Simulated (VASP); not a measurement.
**LaAsRuO with LDA: from relaxation to properties**

Wanted: the relaxed cell of LaAsRuO and its properties. The steps: full relaxation (LDA), second relaxation, density, ELF and potential (LDA), bands along the symmetry lines (LDA), density of states (LDA), zone-centre phonons (LDA), field gradients at the nuclei (LDA), volume scan with LDA and fit for LDA. The start is a computed cell from the Materials Project.

Program: VASP 6.6.1. Level of theory: LDA, no spin polarisation; plane waves and PAW (La, As, Ru_pv, O). Results are calculated unless marked as measured.

## (1) Starting point

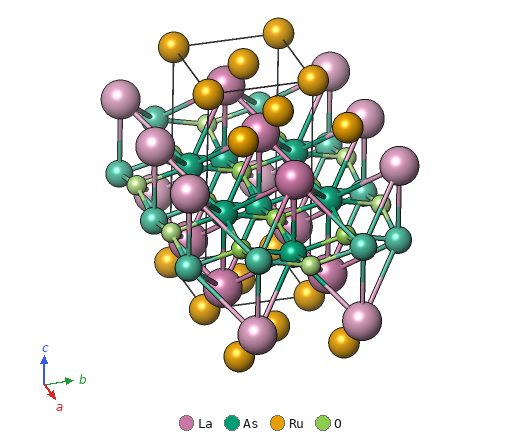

The starting structure, seen slightly off an axis (lanthanum pink, arsenic teal, ruthenium orange, oxygen green). 2×1×1 cells are drawn. Some periodic images of atoms are drawn too.

As a file:

```xyz
8
Lattice="4.1876 0.0000 0.0000 0.0000 4.1876 0.0000 0.0000 0.0000 9.1159" Properties=species:S:1:pos:R:3 pbc="T T T"
La    0.0000    2.0938    7.2000
La    2.0938    0.0000    1.9158
As    0.0000    2.0938    4.0582
As    2.0938    0.0000    5.0576
Ru    0.0000    0.0000    0.0000
Ru    2.0938    2.0938    0.0000
O     0.0000    0.0000    4.5579
O     2.0938    2.0938    4.5579
```

## (2) Full relaxation (LDA)

The start need not lie at this functional's minimum. ISIF = 3 frees volume, shape and positions, and EDIFFG sets the threshold on forces and stress at which the search stops. LDA, the lowest rung, knows the local density alone.

Input file INCAR:

```
SYSTEM = LaAsRuO
PREC = Accurate
ENCUT = 520
EDIFF = 1E-06
NELM = 100
ISMEAR = 0
SIGMA = 0.05
LREAL = .FALSE.
ALGO = Normal
GGA = CA
NBANDS = 44
LASPH = .TRUE.
LORBIT = 11
LWAVE = .FALSE.
LCHARG = .FALSE.
KPAR = 4
IBRION = 2
NSW = 60
ISIF = 3
EDIFFG = -0.01
```

Input file POSCAR:

```
LaAsRuO
1.0
    4.1875720000      0.0000000000      0.0000000000
    0.0000000000      4.1875720000      0.0000000000
    0.0000000000      0.0000000000      9.1158540000
La As Ru O
2 2 2 2
Direct
    0.0000000000      0.5000000000      0.7898370000
    0.5000000000      0.0000000000      0.2101630000
    0.0000000000      0.5000000000      0.4451850000
    0.5000000000      0.0000000000      0.5548150000
    0.0000000000      0.0000000000      0.0000000000
    0.5000000000      0.5000000000      0.0000000000
    0.0000000000      0.0000000000      0.5000000000
    0.5000000000      0.5000000000      0.5000000000
```

Input file KPOINTS:

```
Automatic mesh
0
Gamma
6 6 3
0 0 0
```

The projector-augmented-wave data sets are La, As, Ru_pv and O (LDA family, release 64).

On the command line:

```
$ mpirun -np 4 vasp_std
```

The program printed:

```text
[banner, memory and clock lines left out]
running    4 mpi-ranks, on    1 nodes
 distrk:  each k-point on    1 cores,    4 groups
 distr:  one band on    1 cores,    1 groups

 POSCAR found type information on POSCAR LaAsRuO
 POSCAR found :  4 types and       8 ions
 LDA part: xc-table for (Slater(with rela. corr.)+CA(PZ))
 , standard interpolation
 POSCAR, INCAR and KPOINTS ok, starting setup
 FFT: planning ... GRIDC
 FFT: planning ... GRID_SOFT
 FFT: planning ... GRID
 WAVECAR not read
 entering main loop
       N       E                     dE             d eps       ncg     rms          rms(c)
DAV:   1     0.960624127720E+03    0.96062E+03   -0.30868E+04  1904   0.232E+03
DAV:   2     0.140269245967E+03   -0.82035E+03   -0.79666E+03  2064   0.495E+02
DAV:   3    -0.195619441598E+02   -0.15983E+03   -0.15452E+03  2528   0.234E+02
DAV:   4    -0.553375500808E+02   -0.35776E+02   -0.34700E+02  3268   0.729E+01
DAV:   5    -0.603691127712E+02   -0.50316E+01   -0.49580E+01  3280   0.280E+01    0.133E+01
DAV:   6    -0.576983688935E+02    0.26707E+01   -0.80601E+01  2800   0.211E+01    0.117E+01
DAV:   7    -0.567923859496E+02    0.90598E+00   -0.27143E+01  2944   0.255E+01    0.759E+00
DAV:   8    -0.559554034431E+02    0.83698E+00   -0.80276E+00  3304   0.119E+01    0.296E+00
DAV:   9    -0.559110970661E+02    0.44306E-01   -0.89502E-01  3008   0.408E+00    0.119E+00
DAV:  10    -0.558864284182E+02    0.24669E-01   -0.17556E-01  3232   0.249E+00    0.343E-01
DAV:  11    -0.558867943281E+02   -0.36591E-03   -0.21821E-02  3024   0.624E-01    0.198E-01
DAV:  12    -0.558863962744E+02    0.39805E-03   -0.27306E-03  3096   0.293E-01    0.497E-02
DAV:  13    -0.558863924616E+02    0.38129E-05   -0.42464E-04  3176   0.112E-01    0.180E-02
DAV:  14    -0.558863955103E+02   -0.30487E-05   -0.33943E-05  3104   0.321E-02    0.923E-03
DAV:  15    -0.558863957621E+02   -0.25181E-06   -0.22291E-06  1816   0.112E-02
   1 F= -.55886396E+02 E0= -.55882133E+02  d E =-.558864E+02
 curvature:   0.00 expect dE= 0.000E+00 dE for cont linesearch  0.000E+00
 trial: gam= 0.00000 g(F)=  0.256E-01 g(S)=  0.825E+00 ort = 0.000E+00 (trialstep = 0.100E+01)
 search vector abs. value=  0.851E+00
 bond charge predicted
       N       E                     dE             d eps       ncg     rms          rms(c)
DAV:   1    -0.718899892277E+02   -0.16004E+02   -0.30945E+02  2436   0.112E+02    0.422E+01
DAV:   2    -0.739282348165E+02   -0.20382E+01   -0.26070E+02  2896   0.789E+01    0.243E+01
DAV:   3    -0.560997687413E+02    0.17828E+02   -0.10990E+02  3152   0.575E+01    0.823E+00
DAV:   4    -0.560595162168E+02    0.40253E-01   -0.68759E+00  2984   0.172E+01    0.601E+00
DAV:   5    -0.560317534072E+02    0.27763E-01   -0.12584E+00  3152   0.620E+00    0.441E+00
DAV:   6    -0.560099752053E+02    0.21778E-01   -0.23041E-01  3168   0.279E+00    0.183E+00
DAV:   7    -0.560130485472E+02   -0.30733E-02   -0.60756E-02  3248   0.112E+00    0.926E-01
DAV:   8    -0.560116519058E+02    0.13966E-02   -0.55268E-02  3176   0.102E+00    0.257E-01
DAV:   9    -0.560112867148E+02    0.36519E-03   -0.95893E-03  3100   0.577E-01    0.117E-01
DAV:  10    -0.560111405011E+02    0.14621E-03   -0.11573E-03  2940   0.225E-01    0.575E-02
DAV:  11    -0.560111451143E+02   -0.46131E-05   -0.30344E-04  3092   0.855E-02    0.259E-02
DAV:  12    -0.560111350502E+02    0.10064E-04   -0.60315E-05  3096   0.378E-02    0.867E-03
DAV:  13    -0.560111335849E+02    0.14653E-05   -0.82503E-06  2272   0.152E-02    0.422E-03
DAV:  14    -0.560111335334E+02    0.51500E-07   -0.17941E-06  1332   0.103E-02
   2 F= -.56011134E+02 E0= -.56008408E+02  d E =-.124738E+00
[... from here on, the cycles between the ionic steps are left out ...]
   3 F= -.56151372E+02 E0= -.56148129E+02  d E =-.264976E+00
   4 F= -.56151358E+02 E0= -.56148166E+02  d E =-.264962E+00
   5 F= -.56180588E+02 E0= -.56177836E+02  d E =-.292297E-01
   6 F= -.56195575E+02 E0= -.56191532E+02  d E =-.442164E-01
   7 F= -.56205292E+02 E0= -.56202182E+02  d E =-.971709E-02
   8 F= -.56207140E+02 E0= -.56204366E+02  d E =-.115657E-01
   9 F= -.56212345E+02 E0= -.56209591E+02  d E =-.520519E-02
  10 F= -.56217932E+02 E0= -.56214913E+02  d E =-.107919E-01
  11 F= -.56217951E+02 E0= -.56214933E+02  d E =-.108112E-01
  12 F= -.56218314E+02 E0= -.56215243E+02  d E =-.362219E-03
  13 F= -.56218440E+02 E0= -.56215298E+02  d E =-.488274E-03
  14 F= -.56218609E+02 E0= -.56215458E+02  d E =-.169555E-03
  15 F= -.56218638E+02 E0= -.56215482E+02  d E =-.198477E-03
  16 F= -.56218640E+02 E0= -.56215476E+02  d E =-.200207E-03
  17 F= -.56218633E+02 E0= -.56215480E+02  d E =-.193358E-03
  18 F= -.56218638E+02 E0= -.56215482E+02  d E =-.198220E-03
  19 F= -.56218639E+02 E0= -.56215483E+02  d E =-.199537E-03
  20 F= -.56218640E+02 E0= -.56215481E+02  d E =-.200105E-03
  21 F= -.56218675E+02 E0= -.56215539E+02  d E =-.349817E-04
 trial-energy change:   -0.000035  1 .order   -0.000038   -0.000051   -0.000026
 step:   1.4281(harm=  1.4281)  dis= 0.00173  next Energy=   -56.218691 (dE=-0.517E-04)
 bond charge predicted
       N       E                     dE             d eps       ncg     rms          rms(c)
DAV:   1    -0.562186891682E+02   -0.14478E-04   -0.38875E-03  2376   0.344E-01    0.564E-02
DAV:   2    -0.562187049568E+02   -0.15789E-04   -0.66523E-04  2840   0.158E-01    0.278E-02
DAV:   3    -0.562186940089E+02    0.10948E-04   -0.19954E-04  2904   0.701E-02    0.211E-02
DAV:   4    -0.562186886183E+02    0.53906E-05   -0.27397E-05  2648   0.292E-02    0.650E-03
DAV:   5    -0.562186887189E+02   -0.10058E-06   -0.34521E-06  1548   0.148E-02
  22 F= -.56218689E+02 E0= -.56215573E+02  d E =-.489499E-04
 curvature:  -0.72 expect dE=-0.580E-04 dE for cont linesearch -0.220E-06
 trial: gam= 1.04920 g(F)=  0.829E-05 g(S)=  0.726E-04 ort = 0.472E-05 (trialstep = 0.362E+00)
 search vector abs. value=  0.171E-03
 reached required accuracy - stopping structural energy minimisation
```

Elapsed: 4.9 min, on 4 MPI ranks of Intel Xeon 6975P-C (Granite Rapids), shared host; peak memory 1.3 GiB; 16 min of CPU time.

Lines that name or quote the potential files are left out of all logs, and their timing lines are given in words.

From OUTCAR (step 2):

```text
ion  position               nearest neighbor table
   1  0.000  0.500  0.790-   5 2.84   6 2.84   5 2.84   6 2.84   3 3.14
   2  0.500  0.000  0.210-   5 2.84   6 2.84   6 2.84   5 2.84   4 3.14
   3  0.000  0.500  0.445-   7 2.15   8 2.15   7 2.15   8 2.15   1 3.14
   4  0.500  0.000  0.555-   7 2.15   8 2.15   8 2.15   7 2.15   2 3.14
   5  0.000  0.000  0.000-   1 2.84   2 2.84   1 2.84   2 2.84   6 2.96   6 2.96   6 2.96   6 2.96

  LATTYP: Found a simple tetragonal cell.
 ALAT       =     4.1875720000
 C/A-ratio  =     2.1768829288

 Subroutine GETGRP returns: Found 16 space group operations
 (whereof  8 operations were pure point group operations)

The static configuration has the point symmetry D_2d.
 The point group associated with its full space group is D_4h.

 Found     20 irreducible k-points:

   k-points           NKPTS =     20   k-points in BZ     NKDIM =     20   number of bands    NBANDS=     44

   dimension x,y,z NGX =    32 NGY =   32 NGZ =   70
   dimension x,y,z NGXF=    64 NGYF=   64 NGZF=  140

   ENCUT  =  520.0 eV  38.22 Ry    6.18 a.u.   7.79  7.79 16.95*2*pi/ulx,y,z

   NELECT =      72.0000    total number of electrons

 k-points in reciprocal lattice and weights: Automatic mesh
   0.00000000  0.00000000  0.00000000       0.009
   0.16666667  0.00000000  0.00000000       0.037
   0.33333333  0.00000000  0.00000000       0.037
   0.50000000  0.00000000  0.00000000       0.019
   0.16666667  0.16666667  0.00000000       0.037
   0.33333333  0.16666667  0.00000000       0.074
   0.50000000  0.16666667  0.00000000       0.037
   0.33333333  0.33333333  0.00000000       0.037
   0.50000000  0.33333333  0.00000000       0.037
[...]
0.50000000  0.33333333  0.33333333       0.074
   0.50000000  0.50000000  0.33333333       0.019

 average (electrostatic) potential at core
       1 -94.4663       2 -94.4663       3 -50.7419       4 -50.7419       5 -70.4034
       6 -70.4034       7 -69.7844       8 -69.7844

 E-fermi :   8.2776

 k-point     1 :       0.0000    0.0000    0.0000
  band No.  band energies     occupation
    ...
     31       6.3083      2.00000
     32       7.2616      2.00000
     33       7.8437      2.00000
     34       7.8575      2.00000
     35       7.8575      2.00000
     36       8.6335      0.00000
     37       9.7307      0.00000
     38      10.0571      0.00000
     39      10.0571      0.00000
     40      10.3049      0.00000
    ...

 k-point     2 :       0.1667    0.0000    0.0000
  band No.  band energies     occupation
    ...
     31       6.5301      2.00000
     32       7.1653      2.00000
     33       7.5802      2.00000
     34       7.6712      2.00000
     35       8.2114      1.93881
     36       8.5465      0.00000
     37       9.1595      0.00000
     38       9.5968      0.00000
     39       9.7265      0.00000
     40       9.9700      0.00000
    ...

 k-point     3 :       0.3333    0.0000    0.0000
  band No.  band energies     occupation
    ...
     33       7.2656      2.00000
     34       7.7158      2.00000
     35       7.7263      2.00000
     36       7.9716      2.00000
     37       8.0180      2.00000
     38       9.0606      0.00000
     39       9.3764      0.00000
     40       9.7510      0.00000
     41       9.9235      0.00000
     42      10.5826      0.00000
    ...

  Total       -0.0626501     -0.0626501     -0.0646883      0.0000000      0.0000000      0.0000000
  in kB       -0.6919213     -0.6919213     -0.7144316      0.0000000      0.0000000      0.0000000
  external PRESSURE =      -0.6994247 kB  Pullay stress =       0.0000000 kB

  energy-cutoff  :      520.00
  volume of cell :      145.07
      direct lattice vectors                 reciprocal lattice vectors
     4.080517745  0.000000000  0.000000000     0.245066941  0.000000000  0.000000000
     0.000000000  4.080517745  0.000000000     0.000000000  0.245066941  0.000000000
     0.000000000 -0.000000000  8.712549843     0.000000000 -0.000000000  0.114776962

 POSITION                                       TOTAL-FORCE (eV/Angst)
 -----------------------------------------------------------------------------------
      0.00000      2.04026      6.88613        -0.000000      0.000000     -0.007313
      2.04026     -0.00000      1.82642        -0.000000     -0.000000      0.007313
      0.00000      2.04026      3.76505        -0.000000      0.000000     -0.005696
      2.04026     -0.00000      4.94750        -0.000000     -0.000000      0.005696
      0.00000      0.00000      0.00000        -0.000000      0.000000      0.000000
      2.04026      2.04026      0.00000         0.000000     -0.000000      0.000000
      0.00000     -0.00000      4.35627        -0.000000     -0.000000      0.000000
      2.04026      2.04026      4.35627         0.000000     -0.000000      0.000000
 -----------------------------------------------------------------------------------
    total drift:                                0.000000     -0.000000     -0.000000

  FREE ENERGIE OF THE ION-ELECTRON SYSTEM (eV)
  ---------------------------------------------------
  free  energy   TOTEN  =       -56.2186887189 eV

  energy  without entropy=      -56.2124574687  energy(sigma->0) =      -56.21557309

 reached required accuracy - stopping structural energy minimisation

 total charge
# of ion       s       p       d       f       tot
--------------------------------------------------
    1        2.060   5.538   1.016   0.312   8.925
    2        2.060   5.538   1.016   0.312   8.925
    3        1.362   1.209   0.091   0.000   2.662
    4        1.362   1.209   0.091   0.000   2.662
    5        0.384   6.086   6.322   0.000  12.792
    6        0.384   6.086   6.322   0.000  12.792
    7        1.611   3.305   0.000   0.000   4.917
    8        1.611   3.305   0.000   0.000   4.917
--------------------------------------------------
tot         10.834  32.276  14.857   0.625  58.592

[... 3 further parts left out ...]
```

CONTCAR:

```
LaAsRuO
   1.00000000000000
     4.0805177445507947    0.0000000000000000    0.0000000000000000
     0.0000000000000000    4.0805177445507947    0.0000000000000000
     0.0000000000000000   -0.0000000000000000    8.7125498428867552
  La              As              Ru              O
     2     2     2     2
Direct
     0.0000000000000000    0.5000000000000000    0.7903688671025935
     0.5000000000000000    0.0000000000000000    0.2096311328974064
     0.0000000000000000    0.5000000000000000    0.4321408285381552
     0.5000000000000000    0.0000000000000000    0.5678591714618451
     0.0000000000000000    0.0000000000000000    0.0000000000000000
     0.5000000000000000    0.5000000000000000    0.0000000000000000
     0.0000000000000000    0.0000000000000000    0.5000000000000000
     0.5000000000000000    0.5000000000000000    0.5000000000000000
```

This run has no spin polarisation, although Ru can carry a moment. The k-mesh is coarse for a metal. After so large a change of volume the plane waves of the start cell no longer fit, so the final stress carries a basis-set error. The run keeps the 16 symmetry operations of its start, so it cannot find a distortion of lower symmetry.

The steps of the relaxation:

```csv
step,energy less that of the first step (eV),largest force (eV/Å),pressure (GPa),volume (Å³)
1,0.0000,0.5144,-6.75,159.85
2,-0.1247,0.8797,6.16,141.16
3,-0.2650,0.4665,-0.07,148.57
4,-0.2650,0.4781,0.10,148.35
5,-0.2942,0.3790,0.15,147.55
6,-0.3092,0.2203,0.28,146.36
7,-0.3189,0.1498,-0.51,146.95
8,-0.3207,0.0960,-1.00,147.33
9,-0.3259,0.0640,-0.80,146.79
10,-0.3315,0.0216,-0.23,145.46
11,-0.3316,0.0284,-0.18,145.37
12,-0.3319,0.0114,-0.06,145.18
13,-0.3320,0.0213,0.11,144.94
14,-0.3322,0.0193,0.03,144.98
15,-0.3322,0.0236,-0.02,145.02
16,-0.3322,0.0191,0.02,145.01
17,-0.3322,0.0200,0.03,145.00
18,-0.3322,0.0231,0.01,145.01
19,-0.3322,0.0241,0.01,145.01
20,-0.3322,0.0246,0.02,145.01
21,-0.3323,0.0163,-0.04,145.04
22,-0.3323,0.0073,-0.07,145.07
```

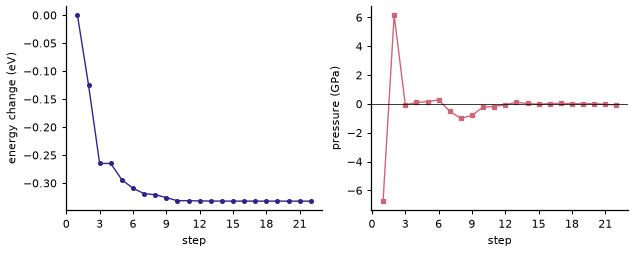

Energy and pressure along the relaxation.

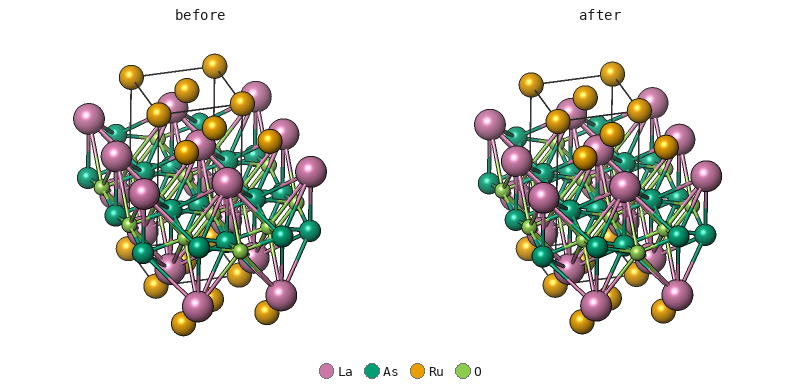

The structure before and after the relaxation, drawn at the same scale.

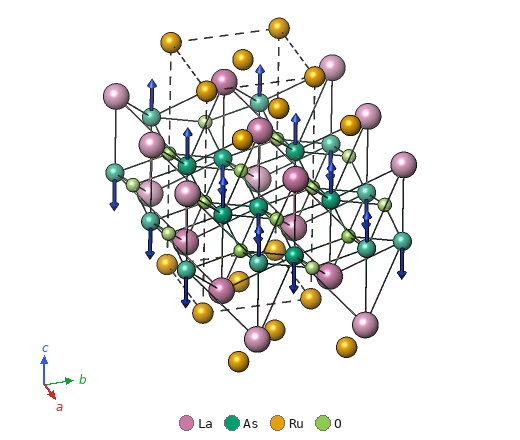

Displacements in the relaxation, exaggerated, measured against the changing cell; the longest in the cell stands for 0.11 Å. 2×1×1 cells are drawn. Some periodic images of atoms are drawn too.

```csv
"conventional cell, symmetrised",before,after,change
a (Å),4.188,4.081,-2.6 %
b (Å),4.188,4.081,-2.6 %
c (Å),9.116,8.713,-4.4 %
volume (Å³/atom),19.98,18.13,-9.2 %
```

The atoms that moved most (Å, as changes of fractional coordinates times the final cell):

```csv
atom,dx,dy,dz,length
As4,0.000,0.000,0.114,0.114
As3,0.000,0.000,-0.114,0.114
```

The relaxed structure:

```cif
data_structure
_symmetry_space_group_name_H-M 'P 1'
_symmetry_Int_Tables_number 1
_cell_length_a 4.0805
_cell_length_b 4.0805
_cell_length_c 8.7125
_cell_angle_alpha 90.000
_cell_angle_beta 90.000
_cell_angle_gamma 90.000
_cell_volume 145.07
loop_
_atom_site_label
_atom_site_type_symbol
_atom_site_fract_x
_atom_site_fract_y
_atom_site_fract_z
_atom_site_occupancy
La1 La 0.00000 0.50000 0.79037 1
La2 La 0.50000 0.00000 0.20963 1
As3 As 0.00000 0.50000 0.43214 1
As4 As 0.50000 0.00000 0.56786 1
Ru5 Ru 0.00000 0.00000 0.00000 1
Ru6 Ru 0.50000 0.50000 0.00000 1
O7 O 0.00000 0.00000 0.50000 1
O8 O 0.50000 0.50000 0.50000 1
```

Numbers from this step:

```
electrons                       : 72
bands                           : 44
irreducible k-points            : 20
symmetry operations             : 16
free energy (TOTEN)             : -56.2187 eV
energy at zero smearing         : -56.2156 eV
Fermi energy                    : 8.278 eV
pressure                        : -0.06994 GPa
metallic                        : yes
SCF cycles over all ionic steps : 164
```

It ends with a largest force of 0.007 eV/Å and a pressure of -0.07 GPa.

(Continued in part 2 of 8.)

[Lines on the potential files, build, host, timing and source positions are cut from VASP's logs without a mark.]

[Logs are printed without paths, hosts, clocks, repeated set-up lines and the standing remarks that a program may print on its own settings, such as how far it seeks lower states.]

[Hosts, paths, dates, database ids (printed as entryN), source tags and the programs' standing remarks are cut or masked in the printed files.]

[A measured line is paired with the nearest computed mode of its activity, which favours agreement.]

[In band tables of VASP the shares of atoms and orbitals are scaled to a sum of 1 inside the atoms' spheres.]
